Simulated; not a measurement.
# Preparing HfO2 (P2_1/c) as a host crystal, part 3 of 3

Aim: the runs on the perfect crystal HfO2 (P2_1/c) that a defect calculation needs first.

Plane-wave PAW DFT, r2SCAN; single point of the host's primitive cell on a dense mesh; PAW set soft_1 (the session's first sound run).

So far: Starting point; Primitive cell on a dense mesh; Self-consistent run; Defect free supercell relaxed from its symmetric sites.

## (5) Defect free supercell relaxed from displaced atoms

This step: plane-wave PAW DFT, r2SCAN; relaxation of the defect-free supercell from random displacements, a test of the host's stability; PAW set soft_1.

Contents of pristine.rattled/input.yaml:

```yaml
crystal:
  lattice:
    - [10.2294521958, 0.0, 0.0087803821]
    - [0.0, 10.3626289129, 0.0]
    - [-1.7504394689, 0.0, 10.4476738428]
  atoms:
    - { symbol: Hf, position: [0.1380886784, 0.2290863422, 0.3541307258] }
    - { symbol: Hf, position: [0.3619113216, 0.4790863422, 0.3958692742] }
    - { symbol: Hf, position: [0.3619113216, 0.2709136578, 0.1458692742] }
    - { symbol: Hf, position: [0.1380886784, 0.0209136578, 0.1041307258] }
    - { symbol: O, position: [0.223998508, 0.3711857927, 0.4892109929] }
    - { symbol: O, position: [0.276001492, 0.1211857927, 0.2607890071] }
    - { symbol: O, position: [0.276001492, 0.1288142073, 0.0107890071] }
    - { symbol: O, position: [0.223998508, 0.3788142073, 0.2392109929] }
    - { symbol: O, position: [0.0349713339, 0.1667377492, 0.1721315791] }
    - { symbol: O, position: [0.4650286661, 0.4167377492, 0.0778684209] }
    - { symbol: O, position: [0.4650286661, 0.3332622508, 0.3278684209] }
    - { symbol: O, position: [0.0349713339, 0.0832622508, 0.4221315791] }
    - { symbol: Hf, position: [0.1380886784, 0.2290863422, 0.8541307258] }
    - { symbol: Hf, position: [0.3619113216, 0.4790863422, 0.8958692742] }
    - { symbol: Hf, position: [0.3619113216, 0.2709136578, 0.6458692742] }
    - { symbol: Hf, position: [0.1380886784, 0.0209136578, 0.6041307258] }
    - { symbol: O, position: [0.223998508, 0.3711857927, 0.9892109929] }
    - { symbol: O, position: [0.276001492, 0.1211857927, 0.7607890071] }
    - { symbol: O, position: [0.276001492, 0.1288142073, 0.5107890071] }
    - { symbol: O, position: [0.223998508, 0.3788142073, 0.7392109929] }
    - { symbol: O, position: [0.0349713339, 0.1667377492, 0.6721315791] }
    - { symbol: O, position: [0.4650286661, 0.4167377492, 0.5778684209] }
    - { symbol: O, position: [0.4650286661, 0.3332622508, 0.8278684209] }
    - { symbol: O, position: [0.0349713339, 0.0832622508, 0.9221315791] }
    - { symbol: Hf, position: [0.1380886784, 0.7290863422, 0.3541307258] }
    - { symbol: Hf, position: [0.3619113216, 0.9790863422, 0.3958692742] }
    - { symbol: Hf, position: [0.3619113216, 0.7709136578, 0.1458692742] }
    - { symbol: Hf, position: [0.1380886784, 0.5209136578, 0.1041307258] }
    - { symbol: O, position: [0.223998508, 0.8711857927, 0.4892109929] }
    - { symbol: O, position: [0.276001492, 0.6211857927, 0.2607890071] }
[... 60 atom lines left out ...]
    - { symbol: O, position: [0.776001492, 0.6288142073, 0.5107890071] }
    - { symbol: O, position: [0.723998508, 0.8788142073, 0.7392109929] }
    - { symbol: O, position: [0.5349713339, 0.6667377492, 0.6721315791] }
    - { symbol: O, position: [0.9650286661, 0.9167377492, 0.5778684209] }
    - { symbol: O, position: [0.9650286661, 0.8332622508, 0.8278684209] }
    - { symbol: O, position: [0.5349713339, 0.5832622508, 0.9221315791] }
basis:
  ecutwfc: 500
  xc_grid: 2
hamiltonian:
  xc: r2scan
  pseudopotentials: { kind: paw, paw: { folder: soft_1 } }
kpoints:
  mp_grid: { grid: [1, 1, 1], shift: [0.25, 0.25, 0.25] }
scf:
  occupations: { method: fermi_dirac, width: 0.01 }
  max_iter: 80
output:
  forces: true
relax:
  f_tol: 0.01
  max_steps: 120
  random_displacement: { amplitude: 0.08, seed: 3022 }
checkpoint:
  write: "../pristine.rattled.run"
  compress: false
  write_wavefunctions: false
  write_every: 100000
```

Command:

```sh
$ dft run input.yaml --threads 10 --pin off --max-ram 37683MiB --backend cuda --events-out ev --progress --plain --runs-dir out
```

Numbers of over 12 decimals in the logs are rounded to 6 here.

What it wrote:

```text
[...]
GPU FFT provider: cuFFT
GPU libraries: cuBLAS 13.8.2, cuFFT 12.4.0, cuSOLVER 12.3.4
Crystal: 96 atoms, lattice volume = 1107.655 Å³
Basis set: ecut = 500 eV, 28081 PW (Γ), exchange–correlation on 150×160×160 points (8 copies of the dense FFT grid, shifted against one another)
Bands: 730, of which v1, the nominal top of the filled ones, is band 608 counted from 1 (607 counted from 0)
Symmetry: 1 space group operations
k-points: 1
[...]
GPU buffer pool allocated for 480000 grid points (all kernels)
[...]
SCF iter   1: F=—  HF=-540074.191541 eV  |F-HF|=—  |Δ(HF+E_count)|=         —  Δρ=8.95e-2  dr2=6.94e1  dr2_τ=5.35e0  ethr=3.10e-3  ⟨swp⟩=6.0  Hψ=2166  notcnv=0  defer=101
[...]
SCF iter  11: F=-540064.166053 eV  HF=-540064.166053 eV  |F-HF|=9.39e-8  |Δ(HF+E_count)|=   9.28e-7  Δρ=1.06e-5  dr2=8.97e-7  dr2_τ=1.15e-7  ethr=2.06e-10  ⟨swp⟩=3.0  Hψ=2565  notcnv=0
SCF 1 converged in 11 iterations: F = -540064.166053 eV  dr2 = 8.97e-7
[...]
relax step   1: F+E_penalty+E_count = -540064.16605343 eV  Δ(F+E_penalty+E_count) = +0.000e0 eV  max|allowed force component| = 2.544e0 eV/Å  Δτ_max = 0.0000 Å  (11 SCF iters, dr2 threshold 2.50e-6 eV, accepted)
[... the SCF cycles and remarks between the steps are left out from here to the last step ...]
relax step   2: F+E_penalty+E_count = -540067.21711091 eV  Δ(F+E_penalty+E_count) = -3.051e0 eV  max|allowed force component| = 2.081e0 eV/Å  Δτ_max = 0.1653 Å  (8 SCF iters, dr2 threshold 1.00e-4 eV, accepted)
relax step   3: F+E_penalty+E_count = -540069.08340977 eV  Δ(F+E_penalty+E_count) = -1.866e0 eV  max|allowed force component| = 5.365e-2 eV/Å  Δτ_max = 0.1145 Å  (7 SCF iters, dr2 threshold 1.00e-4 eV, accepted)
relax step   4: F+E_penalty+E_count = -540069.08341517 eV  Δ(F+E_penalty+E_count) = -5.400e-6 eV  max|allowed force component| = 5.328e-2 eV/Å  Δτ_max = 0.0000 Å  (5 SCF iters, accepted)
relax step   5: F+E_penalty+E_count = -540069.08699710 eV  Δ(F+E_penalty+E_count) = -3.582e-3 eV  max|allowed force component| = 5.061e-3 eV/Å  Δτ_max = 0.0101 Å  (7 SCF iters, dr2 threshold 1.77e-7 eV, accepted)
[...]
SCF iter   2: F=-540069.086997 eV  HF=-540069.086997 eV  |F-HF|=8.38e-9  |Δ(HF+E_count)|=   1.75e-9  Δρ=1.60e-6  dr2=2.76e-8  dr2_τ=3.17e-9  ethr=8.22e-12  ⟨swp⟩=3.0  Hψ=2336  notcnv=0
SCF 6 converged in 2 iterations: F = -540069.086997 eV  dr2 = 2.76e-8
relax step   6: F+E_penalty+E_count = -540069.08699714 eV  Δ(F+E_penalty+E_count) = -3.842e-8 eV  max|allowed force component| = 5.093e-3 eV/Å  Δτ_max = 0.0000 Å  (2 SCF iters, accepted)
[...]
SCF iter   2: F=-540069.086997 eV  HF=-540069.086997 eV  |F-HF|=4.07e-9  |Δ(HF+E_count)|=   7.33e-9  Δρ=1.04e-6  dr2=1.37e-8  dr2_τ=4.93e-10  ethr=2.27e-12  ⟨swp⟩=3.0  Hψ=1758  notcnv=0
SCF 7 converged in 2 iterations: F = -540069.086997 eV  dr2 = 1.37e-8
SCF converged after 2 iterations
Free energy (F): -540069.086997 eV
[...]
Internal energy: -540069.086997 eV  (E = F + TS)
E sigma→0 (E₀):  -540069.086997 eV
Fermi energy:    14.934587 eV
[...]
--- Forces (eV/Å), atoms counted from 1 ---
  atom   1  Hf    -0.00115610     0.00138389    -0.00045977
  atom   2  Hf     0.00122077     0.00131202    -0.00016176
  atom   3  Hf    -0.00024866     0.00145091     0.00136665
  atom   4  Hf    -0.00225367     0.00020917     0.00051503
  atom   5  O      0.00217702    -0.00105611     0.00071769
  atom   6  O      0.00196820    -0.00054392    -0.00125887
  atom   7  O     -0.00116182     0.00013617     0.00007839
  atom   8  O      0.00078487    -0.00110902    -0.00085768
  atom   9  O     -0.00094317    -0.00035976    -0.00020448
  atom  10  O      0.00016131     0.00169452    -0.00038971
  atom  11  O      0.00050173    -0.00231645     0.00078656
  atom  12  O      0.00197516     0.00041818     0.00042494
  atom  13  Hf    -0.00003931    -0.00040328     0.00075257
  atom  14  Hf    -0.00091549    -0.00133609    -0.00063072
  atom  15  Hf    -0.00145729     0.00160570     0.00021079
  atom  16  Hf    -0.00114049    -0.00052021    -0.00247308
  atom  17  O      0.00145193    -0.00116887     0.00099466
  atom  18  O     -0.00082404     0.00122371     0.00208022
  atom  19  O     -0.00110295     0.00006904    -0.00089996
  atom  20  O      0.00005499    -0.00249232     0.00007881
  atom  21  O      0.00048037     0.00247603     0.00123085
  atom  22  O     -0.00056654    -0.00031055    -0.00229164
  atom  23  O      0.00209349     0.00058008     0.00102231
  atom  24  O      0.00285752     0.00032427    -0.00026050
  atom  25  Hf     0.00155307    -0.00128373     0.00121961
  atom  26  Hf    -0.00188921    -0.00512206     0.00187251
  atom  27  Hf    -0.00034934    -0.00005951     0.00349455
  atom  28  Hf    -0.00037342     0.00162529    -0.00211993
  atom  29  O      0.00081395     0.00144321     0.00238658
  atom  30  O     -0.00060922    -0.00107297     0.00038287
  atom  31  O     -0.00157388    -0.00138950    -0.00244769
  atom  32  O      0.00187539     0.00070786     0.00007832
  atom  33  O     -0.00160153     0.00068160    -0.00154247
  atom  34  O      0.00030970     0.00240917     0.00075121
  atom  35  O     -0.00058427    -0.00100616    -0.00127960
  atom  36  O      0.00060698    -0.00095479     0.00009469
  atom  37  Hf    -0.00214094    -0.00042183    -0.00336636
  atom  38  Hf     0.00027045    -0.00203917    -0.00118074
  atom  39  Hf    -0.00272707    -0.00114713     0.00115373
  atom  40  Hf     0.00006193     0.00287289    -0.00317623
[...]
atom  85  Hf     0.00281242    -0.00059709    -0.00206652
  atom  86  Hf     0.00028421    -0.00178925     0.00142282
  atom  87  Hf    -0.00083815    -0.00045789     0.00133351
  atom  88  Hf     0.00030695     0.00109373    -0.00125298
  atom  89  O      0.00075313    -0.00005000     0.00092146
  atom  90  O     -0.00198270     0.00046001     0.00160367
  atom  91  O     -0.00066325     0.00038143     0.00018768
  atom  92  O     -0.00004284    -0.00074107     0.00043395
  atom  93  O     -0.00178725     0.00126767     0.00010697
  atom  94  O      0.00052670     0.00190813    -0.00198202
  atom  95  O     -0.00090926    -0.00003215    -0.00078218
  atom  96  O     -0.00028344     0.00163728     0.00116251
  max |Σ_I F_I| component: 6.60e-3 eV/Å
--- Relaxed structure (6 steps of the walk, 6 accepted, 0 SCFs on fresh bases) ---
  F+E_penalty+E_count = -540069.08699714 eV   max|allowed force component| = 5.093e-3 eV/Å
  atoms:
    - { symbol: Hf, position: [0.138508, 0.229955, 0.355398] }
    - { symbol: Hf, position: [0.362336, 0.479962, 0.397134] }
    - { symbol: Hf, position: [0.362343, 0.271800, 0.147094] }
    - { symbol: Hf, position: [0.138533, 0.021812, 0.105368] }
    - { symbol: O, position: [0.224424, 0.372042, 0.490475] }
    - { symbol: O, position: [0.276419, 0.122087, 0.262062] }
    - { symbol: O, position: [0.276451, 0.129717, 0.012000] }
    - { symbol: O, position: [0.224444, 0.379707, 0.240444] }
    - { symbol: O, position: [0.035402, 0.167656, 0.173351] }
    - { symbol: O, position: [0.465430, 0.417687, 0.079154] }
    - { symbol: O, position: [0.465501, 0.334187, 0.329101] }
    - { symbol: O, position: [0.035443, 0.084046, 0.423331] }
    - { symbol: Hf, position: [0.138519, 0.229949, 0.855379] }
    - { symbol: Hf, position: [0.362351, 0.479943, 0.897113] }
    - { symbol: Hf, position: [0.362369, 0.271784, 0.647104] }
    - { symbol: Hf, position: [0.138551, 0.021791, 0.605378] }
    - { symbol: O, position: [0.224423, 0.372038, 0.990473] }
    - { symbol: O, position: [0.276428, 0.122042, 0.762035] }
    - { symbol: O, position: [0.276448, 0.129723, 0.512014] }
    - { symbol: O, position: [0.224448, 0.379697, 0.740435] }
    - { symbol: O, position: [0.035378, 0.167599, 0.673362] }
    - { symbol: O, position: [0.465433, 0.417714, 0.579192] }
    - { symbol: O, position: [0.465459, 0.334075, 0.829142] }
    - { symbol: O, position: [0.035437, 0.084052, 0.923334] }
    - { symbol: Hf, position: [0.138518, 0.729971, 0.355391] }
    - { symbol: Hf, position: [0.362354, 0.979985, 0.397097] }
    - { symbol: Hf, position: [0.362359, 0.771809, 0.147092] }
    - { symbol: Hf, position: [0.138554, 0.521805, 0.105399] }
    - { symbol: O, position: [0.224447, 0.872044, 0.490447] }
    - { symbol: O, position: [0.276457, 0.622082, 0.262076] }
    - { symbol: O, position: [0.276479, 0.629724, 0.012041] }
    - { symbol: O, position: [0.224444, 0.879702, 0.240416] }
    - { symbol: O, position: [0.035418, 0.667634, 0.173370] }
    - { symbol: O, position: [0.465437, 0.917679, 0.079128] }
    - { symbol: O, position: [0.465519, 0.834183, 0.329109] }
    - { symbol: O, position: [0.035457, 0.584052, 0.423333] }
    - { symbol: Hf, position: [0.138560, 0.729957, 0.855407] }
    - { symbol: Hf, position: [0.362352, 0.979948, 0.897110] }
    - { symbol: Hf, position: [0.362392, 0.771805, 0.647084] }
    - { symbol: Hf, position: [0.138547, 0.521801, 0.605398] }
    - { symbol: O, position: [0.224429, 0.872037, 0.990477] }
    - { symbol: O, position: [0.276455, 0.622067, 0.762080] }
    - { symbol: O, position: [0.276449, 0.629733, 0.512035] }
    - { symbol: O, position: [0.224471, 0.879673, 0.740426] }
    - { symbol: O, position: [0.035439, 0.667649, 0.673348] }
    - { symbol: O, position: [0.465437, 0.917698, 0.579142] }
    - { symbol: O, position: [0.465502, 0.834115, 0.829124] }
    - { symbol: O, position: [0.035482, 0.584044, 0.923323] }
    - { symbol: Hf, position: [0.638510, 0.229982, 0.355378] }
    - { symbol: Hf, position: [0.862343, 0.479965, 0.397121] }
    - { symbol: Hf, position: [0.862365, 0.271821, 0.147100] }
    - { symbol: Hf, position: [0.638535, 0.021809, 0.105375] }
    - { symbol: O, position: [0.724437, 0.372035, 0.490485] }
    - { symbol: O, position: [0.776436, 0.122073, 0.262073] }
    - { symbol: O, position: [0.776434, 0.129721, 0.012036] }
    - { symbol: O, position: [0.724455, 0.379704, 0.240441] }
    - { symbol: O, position: [0.535374, 0.167609, 0.173357] }
    - { symbol: O, position: [0.965420, 0.417754, 0.079191] }
    - { symbol: O, position: [0.965481, 0.334136, 0.329143] }
    - { symbol: O, position: [0.535446, 0.084095, 0.423332] }
    - { symbol: Hf, position: [0.638526, 0.229949, 0.855393] }
    - { symbol: Hf, position: [0.862358, 0.479973, 0.897111] }
    - { symbol: Hf, position: [0.862367, 0.271795, 0.647121] }
    - { symbol: Hf, position: [0.638558, 0.021816, 0.605372] }
[...]
- { symbol: Hf, position: [0.638516, 0.729966, 0.355386] }
    - { symbol: Hf, position: [0.862331, 0.979955, 0.397104] }
    - { symbol: Hf, position: [0.862373, 0.771789, 0.147091] }
    - { symbol: Hf, position: [0.638529, 0.521790, 0.105375] }
[...]
- { symbol: O, position: [0.535393, 0.667625, 0.173350] }
    - { symbol: O, position: [0.965421, 0.917718, 0.079172] }
    - { symbol: O, position: [0.965518, 0.834159, 0.329128] }
    - { symbol: O, position: [0.535449, 0.584087, 0.423359] }
    - { symbol: Hf, position: [0.638521, 0.729951, 0.855391] }
    - { symbol: Hf, position: [0.862343, 0.979939, 0.897107] }
    - { symbol: Hf, position: [0.862388, 0.771797, 0.647098] }
    - { symbol: Hf, position: [0.638556, 0.521802, 0.605385] }
    - { symbol: O, position: [0.724438, 0.872029, 0.990456] }
    - { symbol: O, position: [0.776471, 0.622054, 0.762049] }
    - { symbol: O, position: [0.776455, 0.629720, 0.512015] }
    - { symbol: O, position: [0.724464, 0.879689, 0.740418] }
    - { symbol: O, position: [0.535423, 0.667624, 0.673365] }
    - { symbol: O, position: [0.965431, 0.917707, 0.579174] }
    - { symbol: O, position: [0.965516, 0.834123, 0.829145] }
    - { symbol: O, position: [0.535491, 0.583982, 0.923295] }
```

The job ended after 9.6 s (1 × NVIDIA H100 80GB HBM3 with 10 threads of AMD EPYC 7R13 (Zen 3), shared host; peak memory 1.4 GiB).

Relaxation path:

| step | energy less that of the first step (eV) | largest force component (eV/Å) |
| --- | --- | --- |
| 1 | 0.0000 | 2.5443 |
| 2 | -3.0511 | 2.0813 |
| 3 | -4.9174 | 0.0536 |
| 4 | -4.9174 | 0.0533 |
| 5 | -4.9209 | 0.0051 |
| 6 | -4.9209 | 0.0051 |

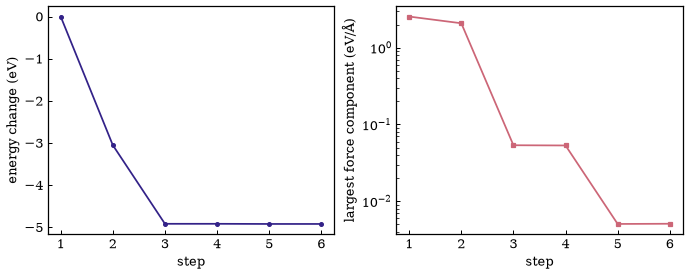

Energy and largest force along the relaxation.

The relaxation ends 51 meV an atom lower than the displaced start, with a largest force component of 0.0051 eV/Å.

## (6) Summary of results

| Property | Result |
| --- | --- |
| supercell relaxed in its symmetry less the displaced and relaxed one | 0.000 eV |
| energy an atom at one point at (¼, ¼, ¼) less that on the dense mesh | 0.000 eV |

What this shows: Step 5: The energy fell by 4.921 eV from the randomly displaced start; the atoms end within 0.005 Å of the sites as typed, once the mean shift is taken out. The displaced cell ends within 0.01 eV of the symmetric one relaxed in its symmetry, so no lower structure shows in this supercell. All at zero temperature.

[Logs are printed without paths, hosts, clocks, repeated set-up lines and the standing remarks that a program may print on its own settings, such as how far it seeks lower states.]

[Hosts, paths, dates, database ids (printed as entryN), source tags and the programs' standing remarks are cut or masked in the printed files.]

[Runs of the host that timed out are not shown.]

[For some hosts the program warned that the k-mesh of the response run may be too coarse for force constants and the static dielectric constant; such warnings are not always shown.]
